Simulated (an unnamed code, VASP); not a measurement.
# Cross-check of NiPSe3 between VASP and the unnamed code, part 2 of 2

One calculation is typed for both programs; each brings its own data sets and cutoff. How far apart do they land?

VASP 6.6.1 and the unnamed code.

So far. Step 2 (VASP: single point, PBE, DFT+U): The run ends at a pressure of 2.56 GPa, with forces up to 0.82 eV/Å.

## Step 3: unnamed code: single point, PBE, DFT+U

Level of this step: the unnamed code beside VASP: Kohn-Sham DFT, plane waves, PBE, DFT+U (unnamed code).

The unnamed code runs on its default PAW (the set named soft_2) files.

The same cell, functional, mesh and smearing now go to the unnamed code, which takes its cutoff from its data sets.

Input file input.yaml:

```yaml
crystal:
  lattice:
    - [3.080181, -5.338396, 0.0]
    - [6.160362, 10.676792, 0.0]
    - [-2.047523, 0.0, 6.623039]
  atoms:
    - { symbol: Ni, position: [0.333351, 0.3333245, 0.0], spin: 2.0 }
    - { symbol: Ni, position: [0.333351, 0.8333245, 0.0], spin: -2.0 }
    - { symbol: Ni, position: [0.666649, 0.1666755, 0.0], spin: 2.0 }
    - { symbol: Ni, position: [0.666649, 0.6666755, 0.0], spin: -2.0 }
    - { symbol: P, position: [0.943587, 0.4717935, 0.830796] }
    - { symbol: P, position: [0.943587, 0.9717935, 0.830796] }
    - { symbol: P, position: [0.056413, 0.0282065, 0.169204] }
    - { symbol: P, position: [0.056413, 0.5282065, 0.169204] }
    - { symbol: Se, position: [0.28155, 0.140775, 0.768851] }
    - { symbol: Se, position: [0.28155, 0.640775, 0.768851] }
    - { symbol: Se, position: [0.71845, 0.359225, 0.231149] }
    - { symbol: Se, position: [0.71845, 0.859225, 0.231149] }
    - { symbol: Se, position: [0.922756, 0.282227, 0.768952] }
    - { symbol: Se, position: [0.922756, 0.782227, 0.768952] }
    - { symbol: Se, position: [0.564454, 0.461378, 0.768952] }
    - { symbol: Se, position: [0.564454, 0.961378, 0.768952] }
    - { symbol: Se, position: [0.077244, 0.217773, 0.231048] }
    - { symbol: Se, position: [0.077244, 0.717773, 0.231048] }
    - { symbol: Se, position: [0.435546, 0.038622, 0.231048] }
    - { symbol: Se, position: [0.435546, 0.538622, 0.231048] }
hamiltonian:
  xc: pbe
  pseudopotentials: { kind: paw }
  hubbard: { sites: [{ species: Ni, l: d, u_eff: 6.0 }] }
magnetization:
  spin_polarized: true
kpoints:
  mp_grid: { grid: [6, 3, 4] }
scf:
  occupations: { method: fermi_dirac, width: 0.1 }
  n_extra_bands: 15
output:
  forces: true
  stress: true
  eigenvalues: true
  write_density: true
  write_potential: true
  elf: true
  volumetric_format: npy
```

On the command line:

```bash
> dft run input.yaml --threads 8 --pin off --max-ram 18432MiB --backend cpu --events-out ev --progress --plain --runs-dir out
```

Numbers of over 12 decimals in the logs are rounded to 6 here.

What it wrote:

```text
Ni: projections on atomic orbitals take those of the free atom [Ne] 3s2 3p6 3d8 4s2, of charge +0.00 (hamiltonian.pseudopotentials.projection_atoms); the dataset's partial waves leave at most 1.6e-6 of an orbital's norm unspanned inside its sphere
P: projections on atomic orbitals take those of the free atom [Ne] 3s2 3p3, of charge +0.00 (hamiltonian.pseudopotentials.projection_atoms); the dataset's partial waves leave at most 1.0e-7 of an orbital's norm unspanned inside its sphere
Se: projections on atomic orbitals take those of the free atom [Ar] 3d10 4s2 4p4, of charge +0.00 (hamiltonian.pseudopotentials.projection_atoms); the dataset's partial waves leave at most 2.3e-6 of an orbital's norm unspanned inside its sphere
scf.n_extra_bands = 15 over 142 filled bands (N_el = 284.0): the run solves 157 bands
Engine: dft, aarch64-unknown-linux-gnu
Pseudopotentials: kind: paw
Pseudopotential: Ni, paw, valence charge 18, recommended cutoff 420 eV (normal), Ni.paw
Pseudopotential: P, paw, valence charge 5, recommended cutoff 420 eV (normal), P.paw
Pseudopotential: Se, paw, valence charge 16, recommended cutoff 420 eV (normal), Se.paw
Functional definition: PBE
  parameter kappa = 0.804
  parameter beta = 0.066725
  exchange = pbe_x(kappa = kappa, mu = beta*pi^2/3)
  correlation = pbe_c(beta = beta)
Crystal: 20 atoms, lattice volume = 435.617 Å³
Basis set: ecut = 420 eV, 8547 PW (Γ), exchange–correlation on 90×180×96 points (8 copies of the dense FFT grid, shifted against one another)
Bands: 157, of which v1, the nominal top of the filled ones, is band 142 counted from 1 (141 counted from 0)
Symmetry: 2 space group operations
Space group: P-1 (ITA 2), of the structure as read, at distance tolerance 7.6e-5 Å
Magnetic group: BNS 2.7 (UNI 7), of the structure as read, at distance tolerance 7.6e-5 Å
k-points: 38 of 72
Non-local potential: Ni, projectors of the file, l = 0: 3, l = 1: 2, l = 2: 3, l = 3: 1
Non-local potential: P, projectors of the file, l = 0: 2, l = 1: 2, l = 2: 2
Non-local potential: Se, projectors of the file, l = 0: 2, l = 1: 2, l = 2: 3, l = 3: 1
PAW form: soft (Blöchl's): semilocal exchange-correlation on the pseudo side does not see the compensation charge
PAW one-centre angular grid: Ni, 590 points (default); XC on 64 Gauss nodes
PAW one-centre angular grid: P, 110 points (default); XC on 64 Gauss nodes
PAW one-centre angular grid: Se, 590 points (default); XC on 64 Gauss nodes
Initial density: superposition of atomic densities (chi_scale 0.1, normalization cell, long waves kept (reshape's long-wave potential 0.11 eV rms))
Starting moments: Σ|m| = 8 μB on 4 of 20 sites
Starting magnetic order: antiferromagnet; a translation exchanges its spin sublattices: spin-degenerate at every k-point
Initial wavefunctions: pseudopotential atomic-orbital guess
Functional: x = pbe(κ = 0.804, μ = 0.219515), c = pbe(β = 0.066725)
SCF iter   1: F=—  HF=-92029.850610 eV  |F-HF|=—  |Δ(HF+E_count)|=         —  Δρ=1.27e-1 (↑1.27e-1 ↓1.27e-1)  dr2=1.89e2  dr2_m=2.54e1  M=0.000 μB ∫|m|=1.663 μB  β_m=0.30  ethr=3.10e-3  ⟨swp⟩=6.3  Hψ=22510  notcnv=0  defer=9
preconditioner: auto → Kerker (q_TF=auto, 2.541 Å⁻¹)  [metal: Δε(μ)=0.002 eV  Ē_g=9.131 eV  σ=0.100 eV  W_gap=0.00  n_scr=120 (ndim 8)  ℏωp=20.4 eV  f_vac=0.099  D(μ)=15.53/eV (n_scr^D=120)]
spin=Collinear: Kerker preconditioning applied to the charge; magnetization (m = ρ↑ − ρ↓) channel mixes plain (no charge-response kernel on spin).
SCF iter   2: F=—  HF=-92008.528722 eV  |F-HF|=—  |Δ(HF+E_count)|=    2.13e1  Δρ=3.94e-2 (↑3.94e-2 ↓3.94e-2)  dr2=2.78e1  dr2_m=4.14e0  M=0.000 μB ∫|m|=4.615 μB  β_m=0.30  ethr=3.10e-3  ⟨swp⟩=3.1  Hψ=15313  notcnv=0  defer=101
SCF iter   3: F=—  HF=-92005.470978 eV  |F-HF|=—  |Δ(HF+E_count)|=    3.06e0  Δρ=2.43e-2 (↑2.43e-2 ↓2.43e-2)  dr2=1.32e1  dr2_m=1.34e0  M=0.000 μB ∫|m|=5.114 μB  β_m=0.30  ethr=3.10e-3  ⟨swp⟩=2.4  Hψ=7617  notcnv=0  defer=62
SCF iter   4: F=—  HF=-92003.539947 eV  |F-HF|=—  |Δ(HF+E_count)|=    1.93e0  Δρ=2.09e-2 (↑2.09e-2 ↓2.09e-2)  dr2=4.55e0  dr2_m=5.15e-1  M=0.000 μB ∫|m|=6.334 μB  β_m=1.00  ethr=3.10e-3  ⟨swp⟩=4.1  Hψ=12105  notcnv=0  defer=63
SCF iter   5: F=—  HF=-92004.211202 eV  |F-HF|=—  |Δ(HF+E_count)|=   6.71e-1  Δρ=7.60e-3 (↑7.60e-3 ↓7.60e-3)  dr2=1.02e0  dr2_m=6.98e-3  M=0.000 μB ∫|m|=6.629 μB  β_m=1.00  ethr=1.60e-3  ⟨swp⟩=3.5  Hψ=7720  notcnv=0  defer=4
SCF iter   6: F=—  HF=-92004.555687 eV  |F-HF|=—  |Δ(HF+E_count)|=   3.44e-1  Δρ=1.41e-2 (↑1.41e-2 ↓1.41e-2)  dr2=2.46e0  dr2_m=1.11e-1  M=0.000 μB ∫|m|=6.431 μB  β_m=0.30  ethr=3.57e-4  ⟨swp⟩=2.8  Hψ=12096  notcnv=0  defer=4
SCF iter   7: F=—  HF=-92004.828571 eV  |F-HF|=—  |Δ(HF+E_count)|=   2.73e-1  Δρ=4.01e-3 (↑4.01e-3 ↓4.01e-3)  dr2=5.86e-2  dr2_m=5.16e-2  M=0.000 μB ∫|m|=6.786 μB  β_m=1.00  ethr=3.57e-4  ⟨swp⟩=2.0  Hψ=9042  notcnv=0  defer=25
SCF iter   8: F=—  HF=-92005.328038 eV  |F-HF|=—  |Δ(HF+E_count)|=   4.99e-1  Δρ=1.08e-2 (↑1.08e-2 ↓1.08e-2)  dr2=1.62e0  dr2_m=4.89e-2  M=0.000 μB ∫|m|=6.631 μB  β_m=0.30  ethr=2.06e-5  ⟨swp⟩=3.0  Hψ=13287  notcnv=0  defer=25
[...]
SCF iter  16: F=—  HF=-92005.951079 eV  |F-HF|=—  |Δ(HF+E_count)|=   4.24e-2  Δρ=3.01e-3 (↑3.01e-3 ↓3.01e-3)  dr2=1.25e-1  dr2_m=1.31e-2  M=0.000 μB ∫|m|=7.272 μB  β_m=0.33  ethr=7.65e-6  ⟨swp⟩=2.0  Hψ=12580  notcnv=0  defer=1
SCF iter  17: F=—  HF=-92005.947407 eV  |F-HF|=—  |Δ(HF+E_count)|=   3.67e-3  Δρ=1.05e-3 (↑1.05e-3 ↓1.05e-3)  dr2=1.16e-2  dr2_m=2.84e-3  M=0.000 μB ∫|m|=7.274 μB  β_m=0.65  ethr=7.65e-6  ⟨swp⟩=2.1  Hψ=12003  notcnv=0  defer=1
SCF iter  18: F=—  HF=-92005.945257 eV  |F-HF|=—  |Δ(HF+E_count)|=   2.15e-3  Δρ=3.57e-4 (↑3.57e-4 ↓3.57e-4)  dr2=1.20e-3  dr2_m=2.30e-4  M=0.000 μB ∫|m|=7.266 μB  β_m=0.83  ethr=4.10e-6  ⟨swp⟩=2.0  Hψ=11745  notcnv=0  defer=1
SCF iter  19: F=—  HF=-92005.945285 eV  |F-HF|=—  |Δ(HF+E_count)|=   2.81e-5  Δρ=1.13e-4 (↑1.13e-4 ↓1.13e-4)  dr2=4.20e-4  dr2_m=1.53e-5  M=0.000 μB ∫|m|=7.264 μB  β_m=0.91  ethr=4.24e-7  ⟨swp⟩=2.0  Hψ=7898  notcnv=0  defer=1
SCF iter  20: F=—  HF=-92005.945240 eV  |F-HF|=—  |Δ(HF+E_count)|=   4.55e-5  Δρ=9.76e-5 (↑9.76e-5 ↓9.76e-5)  dr2=1.85e-4  dr2_m=4.72e-6  M=0.000 μB ∫|m|=7.265 μB  β_m=0.96  ethr=1.48e-7  ⟨swp⟩=2.0  Hψ=11505  notcnv=0  defer=1
SCF iter  21: F=—  HF=-92005.945235 eV  |F-HF|=—  |Δ(HF+E_count)|=   4.59e-6  Δρ=2.96e-5 (↑2.96e-5 ↓2.96e-5)  dr2=3.06e-5  dr2_m=4.97e-7  M=0.000 μB ∫|m|=7.264 μB  β_m=0.82  ethr=6.53e-8  ⟨swp⟩=2.0  Hψ=10762  notcnv=0  defer=1
SCF iter  22: F=—  HF=-92005.945228 eV  |F-HF|=—  |Δ(HF+E_count)|=   6.88e-6  Δρ=1.88e-5 (↑1.88e-5 ↓1.88e-5)  dr2=5.88e-6  dr2_m=3.11e-7  M=0.000 μB ∫|m|=7.264 μB  β_m=0.91  ethr=1.08e-8  ⟨swp⟩=2.0  Hψ=10753  notcnv=0  defer=1
SCF iter  23: F=—  HF=-92005.945231 eV  |F-HF|=—  |Δ(HF+E_count)|=   2.40e-6  Δρ=6.76e-6 (↑6.76e-6 ↓6.76e-6)  dr2=3.84e-7  dr2_m=1.13e-7  M=0.000 μB ∫|m|=7.264 μB  β_m=0.95  ethr=2.07e-9  ⟨swp⟩=2.0  Hψ=8353  notcnv=0  defer=1
SCF iter  24: F=-92005.945231 eV  HF=-92005.945231 eV  |F-HF|=8.41e-9  |Δ(HF+E_count)|=   5.24e-7  Δρ=3.08e-6 (↑3.08e-6 ↓3.08e-6)  dr2=8.04e-8  dr2_m=1.85e-8  M=0.000 μB ∫|m|=7.264 μB  ethr=3.52e-11  ⟨swp⟩=11.5  Hψ=54736  notcnv=0
SCF 1 converged in 24 iterations: F = -92005.945231 eV  dr2 = 8.04e-8
  greatest PAW one-centre occupation: 1.002 electrons in one spin orbital (limit 2), on the Ni atom at site 3 (counted from 0), in its partial waves of l = 1
SCF converged after 24 iterations
Magnetization: 0.0000 μB (142.0000 up, 142.0000 down)
Absolute magnetization: 7.2418 μB (∫|ρ↑−ρ↓|, with the PAW one-centre terms)
Spin contamination: 3.8736 ħ² per cell (⟨S²⟩ above its minimum at these occupations)
Per-site moments (μB) at R_I (Å): [(1.365774, 1.031681), (-1.365774, 1.031681), (1.365774, 1.031681), (-1.365774, 1.031681), (9.232260075243939e-5, 0.924532), (-9.232260075248383e-5, 0.924532), (9.232260075222447e-5, 0.924532), (-9.232260075224222e-5, 0.924532), (0.053911, 0.926717), (-0.053911, 0.926717), (0.053911, 0.926717), (-0.053911, 0.926717), (0.055989, 0.926811), (-0.055989, 0.926811), (0.000451962, 0.926811), (-0.000451962, 0.926811), (0.055989, 0.926811), (-0.055989, 0.926811), (0.000451962, 0.926811), (-0.000451962, 0.926811)]
Free energy (F): -92005.945231 eV
Harris-Foulkes:  -92005.945231 eV  (|F-HF|=8.41e-9)
Internal energy: -92005.941836 eV  (E = F + TS)
E sigma→0 (E₀):  -92005.943534 eV
Entropy (-TS):   -0.003395 eV (-0.170 meV/atom)
Fermi energy:    8.743068 eV
--- Per-component energies (eV) ---
  E_band       = -6488.351043
  E_kinetic    = 2824.768733
  E_local      = -55026.057477  (includes V_loc(G=0)·N_el)
  E_nonlocal   = -4444.678433
  E_hartree    = 25814.292244
  E_xc         = -1832.161669
  E_vxc        = -1853.755226  (∫ρ·V_xc dr)
  E_hubbard    = 6.340251  (on-site DFT+U / exact-exchange correction)
  E_vhub       = -90.161120  (the Hubbard potential's part of the band-sum identity)
  E_paw        = -31746.391178  (= ΣΔE_a)
  E_vpaw       = 472.902813  (= ΣTr[D̂ρ^β])
  E_aug_tail   = -0.005327  (compensation charges beyond the density's cutoff)
  E_ewald      = -27602.048980
  E_smearing   = -0.003395  (= −TS)
  E_closure    = 0.000000  (closes the sum)
  Σ components = -92005.945231   (vs F -92005.945231, Δ=0.00e0)
--- Forces (eV/Å), atoms counted from 1 ---
  atom   1  Ni    -0.01361561     0.01290612     0.00030194
  atom   2  Ni    -0.01361561     0.01290612     0.00030194
  atom   3  Ni     0.01361561    -0.01290612    -0.00030194
  atom   4  Ni     0.01361561    -0.01290612    -0.00030194
  atom   5  P     -0.04264561     0.00317030     0.53825965
  atom   6  P     -0.04264561     0.00317030     0.53825965
  atom   7  P      0.04264561    -0.00317030    -0.53825965
  atom   8  P      0.04264561    -0.00317030    -0.53825965
  atom   9  Se    -0.52020742    -0.01043649    -0.71156645
  atom  10  Se    -0.52020742    -0.01043649    -0.71156645
  atom  11  Se     0.52020742     0.01043649     0.71156645
  atom  12  Se     0.52020742     0.01043649     0.71156645
  atom  13  Se     0.28282054     0.45007951    -0.68666088
  atom  14  Se     0.28282054     0.45007951    -0.68666088
  atom  15  Se     0.26980432    -0.44807917    -0.68720218
  atom  16  Se     0.26980432    -0.44807917    -0.68720218
  atom  17  Se    -0.28282054    -0.45007951     0.68666088
  atom  18  Se    -0.28282054    -0.45007951     0.68666088
  atom  19  Se    -0.26980432     0.44807917     0.68720218
  atom  20  Se    -0.26980432     0.44807917     0.68720218
  max |Σ_I F_I| component: 2.22e-16 eV/Å
--- Stress (GPa, compression-positive) ---
        2.409859       0.007473      -0.039132
        0.007458       2.339669       0.011529
       -0.039179       0.011571       4.997974
  P = ⅓ Tr σ = 3.2492 GPa (32.492 kbar)
--- Band table (eV; the first three rows and the last of 76) ---
  k-point 0 ↑: bands = [... 138 lower, 7.7775, 7.7914, 7.8814, 7.9603, 9.6302, 9.6624, 9.7425, 9.8713, ... 11 higher]
  k-point 1 ↑: bands = [... 138 lower, 7.7459, 7.7975, 7.8892, 8.0209, 9.6404, 9.7344, 9.7629, 9.8713, ... 11 higher]
  k-point 2 ↑: bands = [... 138 lower, 7.7145, 7.8558, 7.8973, 7.9164, 9.6508, 9.7474, 9.7960, 9.9050, ... 11 higher]
  k-point 37 ↓: bands = [... 138 lower, 7.6014, 7.7463, 7.8923, 8.0143, 9.4935, 9.5373, 9.7095, 9.7764, ... 11 higher]
Occupation matrices written to <dir>
```

It took 2.7 min on 8 threads of Arm Neoverse N1, shared host; peak memory 5.9 GiB.

Reading the cycles: dr2 is the Hartree energy of the density residual (eV), the measure of convergence; HF is the Harris–Foulkes estimate of the energy, which meets the free energy F at convergence.

The run ends at a pressure of 3.25 GPa, with forces up to 0.88 eV/Å.

## Step 4: Comparison

Known differences besides the PAW data sets themselves: U acts on the PAW sphere in VASP and on atomic orbitals in the unnamed code, so only states and trends compare; the data sets hold 284 valence electrons in the unnamed code (default PAW (the set named soft_2) files) and 132 in VASP; the cutoff is 420 eV in the unnamed code and 350 eV in VASP (PREC = Normal, projectors in real space); site moments are counted in spheres of each program's own size. Total energies have different zeros and are not compared.

Both answers:

| quantity | unnamed code | VASP | difference |
| --- | --- | --- | --- |
| pressure (GPa) | 3.25 | 2.56 | +0.69 |
| gap on the k mesh (eV) | 1.180 | 1.266 | -0.086 |
| moment on Ni1 (μB) | 1.37 | 1.44 | -0.07 |
| moment on Ni2 (μB) | -1.37 | -1.44 | +0.07 |
| moment on Ni3 (μB) | 1.37 | 1.44 | -0.07 |
| moment on Ni4 (μB) | -1.37 | -1.44 | +0.07 |
| moment on Se13 (μB) | 0.06 | 0.07 | -0.01 |
| moment on Se14 (μB) | -0.06 | -0.07 | +0.01 |
| moment on Se18 (μB) | -0.06 | -0.07 | +0.01 |
| moment on Se17 (μB) | 0.06 | 0.07 | -0.01 |

Forces on 10 of the 20 atoms, picked by the larger force of the two programs (eV/Å; atoms numbered as in POSCAR):

| atom | unnamed code x, y, z | VASP x, y, z |
| --- | --- | --- |
| Se9 | -0.520, -0.010, -0.712 | -0.471, -0.008, -0.674 |
| Se10 | -0.520, -0.010, -0.712 | -0.471, -0.008, -0.674 |
| Se11 | 0.520, 0.010, 0.712 | 0.471, 0.008, 0.674 |
| Se12 | 0.520, 0.010, 0.712 | 0.471, 0.008, 0.674 |
| Se13 | 0.283, 0.450, -0.687 | 0.245, 0.414, -0.652 |
| Se14 | 0.283, 0.450, -0.687 | 0.245, 0.414, -0.652 |
| Se15 | 0.270, -0.448, -0.687 | 0.234, -0.412, -0.651 |
| Se17 | -0.283, -0.450, 0.687 | -0.245, -0.414, 0.652 |
| Se18 | -0.283, -0.450, 0.687 | -0.245, -0.414, 0.652 |
| Se19 | -0.270, 0.448, 0.687 | -0.234, 0.412, 0.651 |

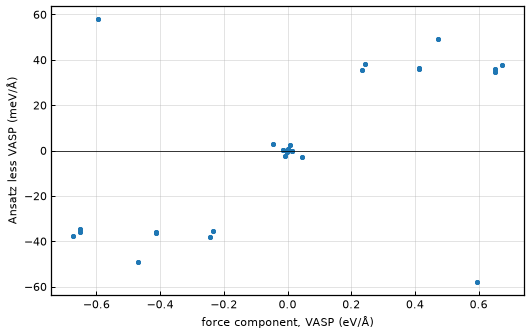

Difference of the force components against their size.

The forces differ by 32 meV/Å r.m.s., which is 8.0 % of the r.m.s. force of 0.39 eV/Å (both taken over all components).

## Step 5: Summary of results

| Quantity | Value |
| --- | --- |
| difference in moment on Ni1 (single point, PBE, DFT+U) | -0.071 μB |

In words: The difference in moment on Ni1 is -0.071 μB (single point, PBE, DFT+U). How closely two codes agree says nothing of how well the functional describes the real material.

[Lines on the potential files, build, host, timing and source positions are cut from VASP's logs without a mark.]

[Logs are printed without paths, hosts, clocks, repeated set-up lines and the standing remarks that a program may print on its own settings, such as how far it seeks lower states.]

[Hosts, paths, dates, database ids (printed as entryN), source tags and the programs' standing remarks are cut or masked in the printed files.]
